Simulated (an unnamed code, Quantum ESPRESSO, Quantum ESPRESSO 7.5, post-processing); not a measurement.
# Charging Ta(100), 5 layers

Wanted: the capacitance of Ta(100), 5 layers by the effective screening medium.

Method: plane-wave DFT, PBE, GBRV ultrasoft pseudopotentials (geometry by the unnamed code with PAW datasets; geometry under PBE), in Quantum ESPRESSO 7.5.

Experimental background.

For Ta (clean (100) face), “Anisotropic work function of elemental crystals” (2019, arxiv:1902.07811) quotes earlier work: work function (clean (100) face) 4.1 eV.

Most raw output is cut from this account.

### Step 1. Starting point

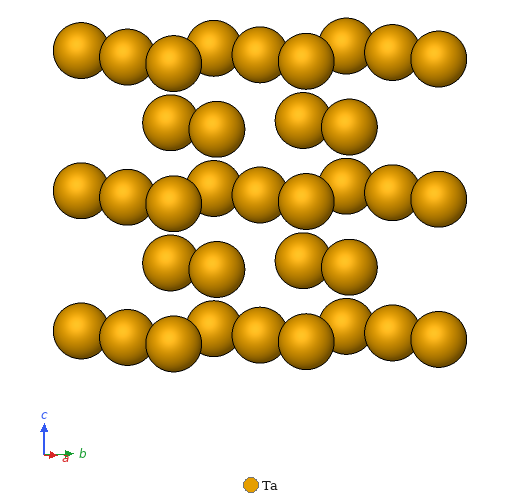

Start, viewed from the side, with the c axis up; tantalum orange. 2×2×1 cells are drawn. Some periodic images of atoms are drawn too.

The cell holds 5 atoms: 5 Ta. Cell: a = 3.310 Å, b = 3.310 Å, c = 21.620 Å, α = 90.0°, β = 90.0°, γ = 90.0°. It derives from Ta. Vacuum lies along c.

### Step 2. Geometry from the unnamed code

The geometry comes first, from a plane-wave PAW code, so that the later runs on this slab share one structure.

input.yaml reads:

```yaml
crystal:
  lattice:
    - [3.31, 0.0, 0.0]
    - [0.0, 3.31, 0.0]
    - [0.0, 0.0, 21.62]
  atoms:
    - { symbol: Ta, position: [0.0, 0.0, 0.3469010176] }
    - { symbol: Ta, position: [0.5, 0.5, 0.4234505088] }
    - { symbol: Ta, position: [0.0, 0.0, 0.5] }
    - { symbol: Ta, position: [0.5, 0.5, 0.5765494912] }
    - { symbol: Ta, position: [0.0, 0.0, 0.6530989824] }
kpoints:
  mp_grid: { grid: [8, 8, 1] }
hamiltonian:
  xc: pbe
scf:
  occupations: { method: fermi_dirac, width: 0.1 }
  convergence: { dr2_threshold: 1.0e-08 }
efield:
  axis: 3
  dipole_correction: true
  ramp_position: 0.97
  ramp_width: 0.04
relax:
  f_tol: 0.01
  constraints: [{ sites: [0, 1, 2] }]
output:
  write_potential: true
  write_density: true
  volumetric_format: npy
```

The run is started by

```console
$ dft run input.yaml --threads 4 --pin off --max-ram 8192MiB --backend cpu --events-out ev --progress --plain --runs-dir out
```

Elapsed: 13 s, on 4 threads of Arm Neoverse V2, shared host; peak memory 0.54 GiB; 48 s of CPU time.

Relaxation path:

```csv
step,energy less that of the first step (eV),largest force component (eV/Å)
1,0.0000,1.4087
2,-0.0312,1.8218
3,-0.1502,0.2403
4,-0.1532,0.0617
5,-0.1537,0.0073
```

Forces are held to the 8 operations that the run works with; a distortion that breaks them can't arise in this run.

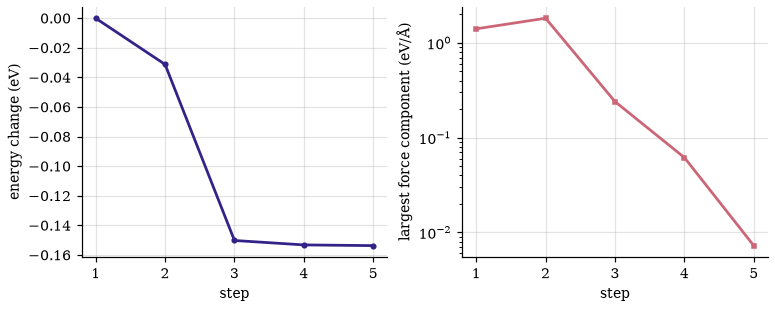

Energy and largest force along the relaxation.

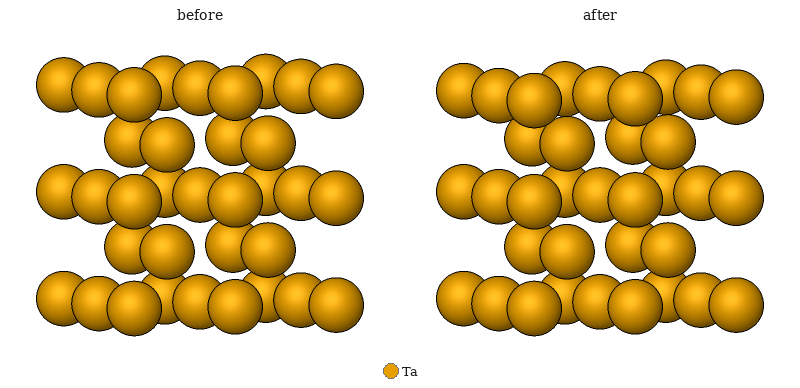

The structure before and after the relaxation, drawn at the same scale.

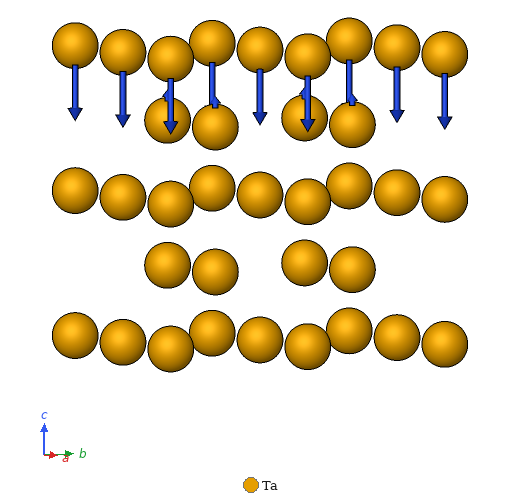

Displacements in the relaxation, exaggerated; the longest in the cell stands for 0.18 Å. 2×2×1 cells are drawn. Some periodic images of atoms are drawn too.

The atoms that moved most (Å):

```csv
atom,dx,dy,dz,length
Ta5,0.000,0.000,-0.177,0.177
Ta4,0.000,0.000,0.038,0.038
```

Final coordinates:

```cif
data_structure
_symmetry_space_group_name_H-M 'P 1'
_symmetry_Int_Tables_number 1
_cell_length_a 3.3100
_cell_length_b 3.3100
_cell_length_c 21.6200
_cell_angle_alpha 90.000
_cell_angle_beta 90.000
_cell_angle_gamma 90.000
_cell_volume 236.87
loop_
_atom_site_label
_atom_site_type_symbol
_atom_site_fract_x
_atom_site_fract_y
_atom_site_fract_z
_atom_site_occupancy
Ta1 Ta 0.00000 0.00000 0.34690 1
Ta2 Ta 0.50000 0.50000 0.42345 1
Ta3 Ta 0.00000 0.00000 0.50000 1
Ta4 Ta 0.50000 0.50000 0.57831 1
Ta5 Ta 0.00000 0.00000 0.64493 1
```

The relaxation lowers the energy by 31 meV an atom. Held were the atoms numbered 1, 2 and 3; the forces quoted are those on the free ones.

Read from the output:

* free energy: -49657.7256 eV
* energy at zero smearing: -49657.6354 eV
* smearing term TS: 0.1805 eV
* Fermi energy: 4.980 eV
* symmetry operations: 8
* work function of the upper face: 3.763 eV
* work function of the lower face: 3.966 eV
* dipole along the normal: 0.01231 e·Å

### Step 3. Ground state: charge -0.0329 e

ESM with bc3 puts vacuum below and a metal electrode at the cell's upper end, z = c/2, which holds the counter charge and sets the zero of potential. tot_charge counts missing electrons, so a negative value adds electrons. The energies and forces that the log prints for charged cells are not used here.

Level of this step: plane-wave DFT, PBE, GBRV ultrasoft pseudopotentials (Quantum ESPRESSO 7.5).

q0.in reads:

```
&control
  prefix = 'q0'
  outdir = './out'
  pseudo_dir = './pseudo'
  calculation = 'scf'
  tprnfor = .true.
/
&system
  ibrav = 0
  nat = 5
  ntyp = 1
  ecutwfc = 40
  ecutrho = 200
  occupations = 'smearing'
  smearing = 'mv'
  degauss = 0.02
  assume_isolated = 'esm'
  esm_bc = 'bc3'
  tot_charge = -0.0329
/
&electrons
  conv_thr = 1e-08
  mixing_beta = 0.4
  electron_maxstep = 120
  mixing_mode = 'local-TF'
/
ATOMIC_SPECIES
  Ta  180.9479  ta_pbe_v1.uspp.F.UPF
CELL_PARAMETERS angstrom
  3.31000000000000 0.00000000000000 0.00000000000000
  0.00000000000000 3.31000000000000 0.00000000000000
  0.00000000000000 0.00000000000000 21.62000000000000
ATOMIC_POSITIONS crystal
  Ta  0.000000000000 0.000000000000 -0.033382034364
  Ta  0.500000000000 0.500000000000 0.043167456836
  Ta  0.000000000000 0.000000000000 0.119716948036
  Ta  0.500000000000 0.500000000000 0.198022478801
  Ta  -0.000000000000 0.000000000000 0.264649379415
K_POINTS automatic
  8 8 1 0 0 0
```

The run is started by

```console
$ OMP_NUM_THREADS=1 mpirun -n 4 pw.x -nk 4 -in q0.in > q0.out
```

Read from the output:

```
Fermi energy                                                   : -2.291 eV
slope of the potential below                                   : -0.005555 eV/Å
vacuum line at the lower end of the cell, over the Fermi level : 4.017 eV
slope of the potential above                                   : -0.5289 eV/Å
vacuum line at the upper end of the cell, over the Fermi level : 2.294 eV
```

The potential energy, planar mean oscillates, so the rows of the table below give means over windows of 1.69 Å about each position, cut where the curve ends. Its maxima inside the range that stand out by 2 % of the span (Å: eV): 0.9: -4.87, 2.6: -4.93, 4.2: -4.95, 8.2: 3.38. Its minima: 0.0: -6.15, 1.8: -6.18, 3.4: -5.81, 5.1: -7.99.

Electrostatic potential energy of an electron; zero at the Fermi level. Potential energy, planar mean against z; means over each step:

```csv
z (Å),"potential energy, planar mean (eV)"
-9.96,4.01
-8.28,4.01
-6.59,4.00
-4.90,3.98
-3.21,3.61
-1.52,-2.12
0.17,-5.57
1.86,-5.52
3.55,-5.36
5.24,-6.43
6.93,-0.0113
8.62,3.26
10.31,2.68
```

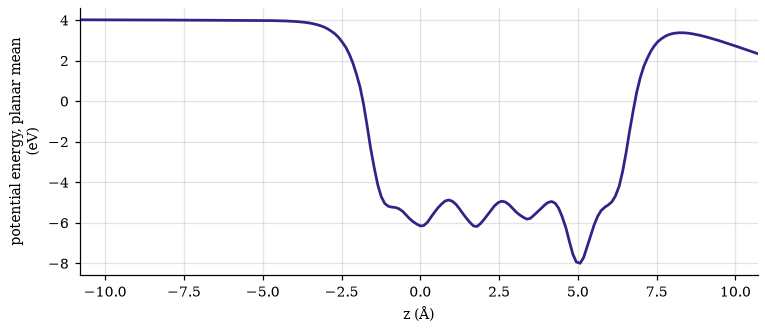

Potential energy, planar mean against z.

By routine:

```csv
routine,calls
PWSCF,1
electrons,1
c_bands,43
cegterg,172
h_psi,1138
fftw,41428
vloc_psi,1138
sum_band,43
mix_rho,43
calbec,1326
add_vuspsi,1138
s_psi,1138
h_psi:calbec,1138
newd,44
```

The run needed 43 iterations to bring the estimated error under 1e-08 Ry.

Inside the slab this potential holds the local part of the pseudopotentials, which can be repulsive at the nuclei; only its value in the vacuum has a meaning of its own.

Gauss's law asks for a slope of 180.95 q/A = -0.543 eV/Å in the gap; the run gives -0.529.

### Step 4. Ground state: charge -0.0164 e

The charge is stepped; where the run before has converged, its density is the start.

q1.in is the input of step 3 with these lines changed:

```diff
@@ -1,3 +1,3 @@
 &control
-  prefix = 'q0'
+  prefix = 'q1'
   outdir = './out'
@@ -18,3 +18,3 @@
   esm_bc = 'bc3'
-  tot_charge = -0.0329
+  tot_charge = -0.0164
 /
@@ -25,2 +25,3 @@
   mixing_mode = 'local-TF'
+  startingpot = 'file'
 /
```

The run is started by

```console
$ cp -r out/q0.save out/q1.save
$ OMP_NUM_THREADS=1 mpirun -n 4 pw.x -nk 4 -in q1.in > q1.out
```

Numbers from this step:

* Fermi energy: -3.003 eV
* slope of the potential below: -0.003583 eV/Å
* vacuum line at the lower end of the cell, over the Fermi level: 4.001 eV
* slope of the potential above: -0.2614 eV/Å
* vacuum line at the upper end of the cell, over the Fermi level: 3.006 eV

The electrode's potential over the Fermi level goes from 2.294 to 3.006 eV, the far face's from 4.017 to 4.001 eV.

### Step 5. Ground state

q2.in is the input of step 4 with these lines changed:

```diff
@@ -1,3 +1,3 @@
 &control
-  prefix = 'q1'
+  prefix = 'q2'
   outdir = './out'
@@ -18,3 +18,3 @@
   esm_bc = 'bc3'
-  tot_charge = -0.0164
+  tot_charge = 0.0
 /
```

The run is started by

```console
$ cp -r out/q1.save out/q2.save
$ OMP_NUM_THREADS=1 mpirun -n 4 pw.x -nk 4 -in q2.in > q2.out
```

Read from the output:

| Property | Result |
| --- | --- |
| Fermi energy | -3.746 eV |
| vacuum line at the lower end of the cell, over the Fermi level | 3.991 eV |
| slope of the potential above | 0.006142 eV/Å |
| vacuum line at the upper end of the cell, over the Fermi level | 3.748 eV |

The run needed 22 iterations to bring the estimated error under 1e-08 Ry.

The electrode's potential over the Fermi level goes from 3.006 to 3.748 eV, the far face's from 4.001 to 3.991 eV.

### Step 6. Ground state: charge 0.0164 e

q3.in is the input of step 5 with these lines changed:

```diff
@@ -1,3 +1,3 @@
 &control
-  prefix = 'q2'
+  prefix = 'q3'
   outdir = './out'
@@ -18,3 +18,3 @@
   esm_bc = 'bc3'
-  tot_charge = 0.0
+  tot_charge = 0.0164
 /
```

The run is started by

```console
$ cp -r out/q2.save out/q3.save
$ OMP_NUM_THREADS=1 mpirun -n 4 pw.x -nk 4 -in q3.in > q3.out
```

Numbers from this step:

* Fermi energy: -4.519 eV
* vacuum line at the lower end of the cell, over the Fermi level: 3.984 eV
* slope of the potential above: 0.2748 eV/Å
* vacuum line at the upper end of the cell, over the Fermi level: 4.520 eV

The electrode's potential over the Fermi level goes from 3.748 to 4.520 eV, the far face's from 3.991 to 3.984 eV.

### Step 7. SCF with pw.x: charge 0.0329 e

q4.in is the input of step 6 with these lines changed:

```diff
@@ -1,3 +1,3 @@
 &control
-  prefix = 'q3'
+  prefix = 'q4'
   outdir = './out'
@@ -18,3 +18,3 @@
   esm_bc = 'bc3'
-  tot_charge = 0.0164
+  tot_charge = 0.0329
 /
```

The run is started by

```console
$ cp -r out/q3.save out/q4.save
$ OMP_NUM_THREADS=1 mpirun -n 4 pw.x -nk 4 -in q4.in > q4.out
```

Read from the output:

| Quantity | Value |
| --- | --- |
| Fermi energy | -5.328 eV |
| vacuum line at the lower end of the cell, over the Fermi level | 3.989 eV |
| slope of the potential above | 0.5459 eV/Å |
| vacuum line at the upper end of the cell, over the Fermi level | 5.329 eV |

The electrode's potential over the Fermi level goes from 4.520 to 5.329 eV, the far face's from 3.984 to 3.989 eV.

### Step 8. Self-consistent run: charge 0.0657 e

q5.in is the input of step 7 with these lines changed:

```diff
@@ -1,3 +1,3 @@
 &control
-  prefix = 'q4'
+  prefix = 'q5'
   outdir = './out'
@@ -18,3 +18,3 @@
   esm_bc = 'bc3'
-  tot_charge = 0.0329
+  tot_charge = 0.0657
 /
```

The run is started by

```console
$ cp -r out/q4.save out/q5.save
$ OMP_NUM_THREADS=1 mpirun -n 4 pw.x -nk 4 -in q5.in > q5.out
```

This step gave:

- Fermi energy: -7.027 eV
- vacuum line at the lower end of the cell, over the Fermi level: 3.982 eV
- slope of the potential above: 1.086 eV/Å
- vacuum line at the upper end of the cell, over the Fermi level: 7.028 eV

The electrode's potential over the Fermi level goes from 5.329 to 7.028 eV, the far face's from 3.989 to 3.982 eV.

Gauss's law asks for a slope of 180.95 q/A = 1.085 eV/Å in the gap; the run gives 1.086.

Each curve counts from the Fermi level of its own run.

The potential energy (potential at -0.0329 e) oscillates, so the rows of the table below give means over windows of 1.69 Å about each position, cut where the curve ends. Its maxima inside the range that stand out by 2 % of the span (Å: eV): 0.9: -4.87, 2.6: -4.93, 4.2: -4.95, 8.2: 3.38. Its minima: 0.0: -6.15, 1.8: -6.18, 3.4: -5.81, 5.1: -7.99.

The runs together. Potential energy against z; means over each step:

```csv
z (Å),potential at -0.0329 e (eV),potential at -0.0164 e (eV),potential at 0 e (eV),potential at 0.0164 e (eV),potential at 0.0329 e (eV),potential at 0.0657 e (eV)
-9.96,4.01,4.00,3.99,3.98,3.99,3.98
-8.28,4.01,3.99,3.99,3.98,3.99,3.98
-6.59,4.00,3.99,3.98,3.98,3.99,3.98
-4.90,3.98,3.97,3.97,3.97,3.97,3.97
-3.21,3.61,3.60,3.60,3.60,3.61,3.60
-1.52,-2.12,-2.12,-2.12,-2.13,-2.12,-2.12
0.17,-5.57,-5.57,-5.57,-5.57,-5.56,-5.57
1.86,-5.52,-5.52,-5.52,-5.52,-5.52,-5.52
3.55,-5.36,-5.36,-5.36,-5.35,-5.35,-5.35
5.24,-6.43,-6.43,-6.42,-6.43,-6.42,-6.43
6.93,-0.0113,-0.0288,-0.0438,-0.0580,-0.0671,-0.0654
8.62,3.26,3.42,3.61,3.82,4.05,4.60
10.31,2.68,3.19,3.74,4.32,4.93,6.24
```

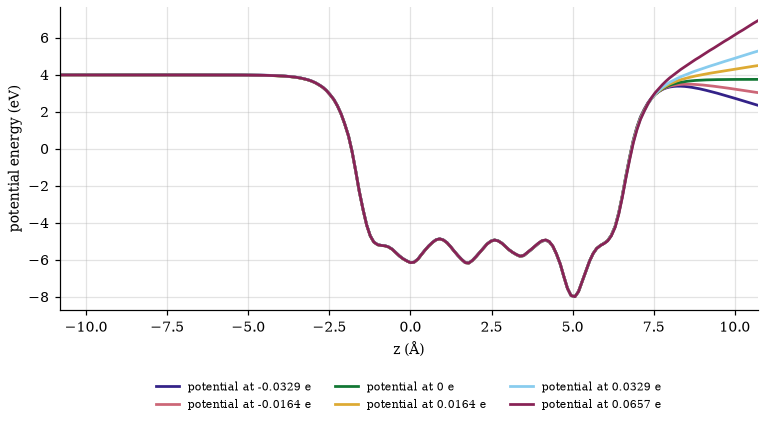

Potential energy against z.

### Step 9. Potential against charge, and the capacitance

This step gave:

- mean capacitance (straight-line fit): 3.041 μF/cm²
- effective gap ε₀/C: 2.912 Å

Electrode's potential less the Fermi level against charge of the slab:

```csv
charge of the slab (1e13 e/cm²),electrode's potential less the Fermi level (eV)
-3.00,2.29
-1.50,3.01
0.00,3.75
1.50,4.52
3.00,5.33
6.00,7.03
```

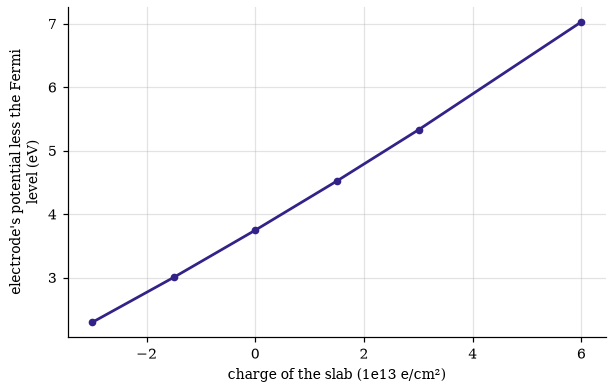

Electrode's potential less the Fermi level against charge of the slab.

Table of differential capacitance by charge of the slab:

```csv
charge of the slab (1e13 e/cm²),differential capacitance (μF/cm²)
-2.25,3.39
-0.75,3.23
0.75,3.11
2.25,2.98
4.50,2.82
```

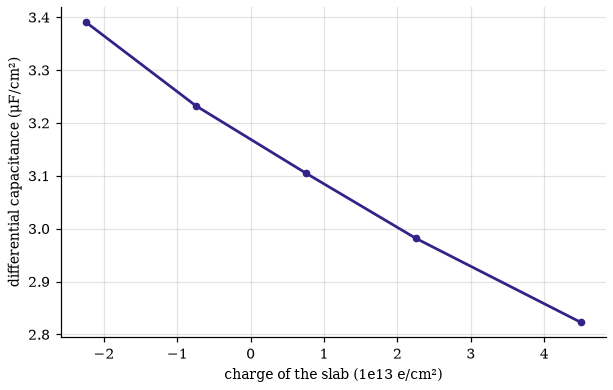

Differential capacitance, plotted against charge of the slab.

### Step 10. SCF with pw.x: constant Fermi level -5.5 eV

GC-SCF turns the question round: the Fermi level is set (gcscf_mu, against the electrode) and the charge is found.

mu0.in is the input of step 8 with these lines changed:

```diff
@@ -1,3 +1,3 @@
 &control
-  prefix = 'q5'
+  prefix = 'mu0'
   outdir = './out'
@@ -18,10 +18,14 @@
   esm_bc = 'bc3'
-  tot_charge = 0.0657
+  lgcscf = .true.
+  gcscf_mu = -5.5
+  gcscf_conv_thr = 0.001
 /
 &electrons
-  conv_thr = 1e-08
-  mixing_beta = 0.4
-  electron_maxstep = 120
-  mixing_mode = 'local-TF'
-  startingpot = 'file'
+  conv_thr = 1e-09
+  mixing_beta = 0.2
+  electron_maxstep = 160
+  mixing_mode = 'TF'
+  diagonalization = 'rmm-davidson'
+  diago_rmm_conv = .false.
+  diago_full_acc = .true.
 /
```

The run is started by

```console
$ OMP_NUM_THREADS=1 mpirun -n 4 pw.x -nk 4 -in mu0.in > mu0.out
```

Numbers from this step:

```
Fermi energy                                                   : -5.500 eV
charge found by GC-SCF                                         : 0.03636 e
vacuum line at the lower end of the cell, over the Fermi level : 3.979 eV
slope of the potential above                                   : 0.6028 eV/Å
vacuum line at the upper end of the cell, over the Fermi level : 5.501 eV
```

The potential energy, planar mean oscillates, so the rows of the table below give means over windows of 2 Å about each position, cut where the curve ends. Its maxima inside the range that stand out by 2 % of the span (Å: eV): 0.9: -4.87, 2.6: -4.94, 4.2: -4.94. Its minima: 0.0: -6.16, 1.8: -6.18, 3.4: -5.81, 5.1: -8.00.

Electrostatic potential energy of an electron; zero at the Fermi level. Table of potential energy, planar mean by z; means over each step:

```csv
z (Å),"potential energy, planar mean (eV)"
-10,3.98
-8,3.98
-6,3.97
-4,3.89
-2,0.0992
0,-5.52
2,-5.47
4,-5.79
6,-4.44
8,3.37
10,4.92
```

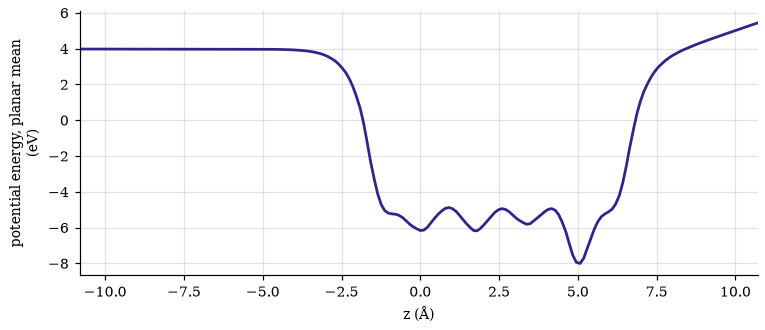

Potential energy, planar mean against z.

Gauss's law asks for a slope of 180.95 q/A = 0.600 eV/Å in the gap; the run gives 0.603.

### Step 11. Self-consistent run: constant Fermi level -4.5 eV

mu1.in is the input of step 10 with these lines changed:

```diff
@@ -1,3 +1,3 @@
 &control
-  prefix = 'mu0'
+  prefix = 'mu1'
   outdir = './out'
@@ -19,3 +19,3 @@
   lgcscf = .true.
-  gcscf_mu = -5.5
+  gcscf_mu = -4.5
   gcscf_conv_thr = 0.001
```

The run is started by

```console
$ OMP_NUM_THREADS=1 mpirun -n 4 pw.x -nk 4 -in mu1.in > mu1.out
```

This step gave:

| Quantity | Value |
| --- | --- |
| Fermi energy | -4.500 eV |
| charge found by GC-SCF | 0.01601 e |
| vacuum line at the lower end of the cell, over the Fermi level | 3.992 eV |
| slope of the potential above | 0.2685 eV/Å |
| vacuum line at the upper end of the cell, over the Fermi level | 4.501 eV |

Gauss's law asks for a slope of 180.95 q/A = 0.264 eV/Å in the gap; the run gives 0.268.

(Part 1 of 2 ends here.)

[Logs are printed without paths, hosts, clocks, repeated set-up lines and the standing remarks that a program may print on its own settings, such as how far it seeks lower states.]

[Hosts, paths, dates, database ids (printed as entryN), source tags and the programs' standing remarks are cut or masked in the printed files.]

[Maps of the electrostatic potential energy from the unnamed code leave out the sawtooth potential of an applied field or a dipole correction, so their vacuum need not be flat; planar profiles and work functions include it.]
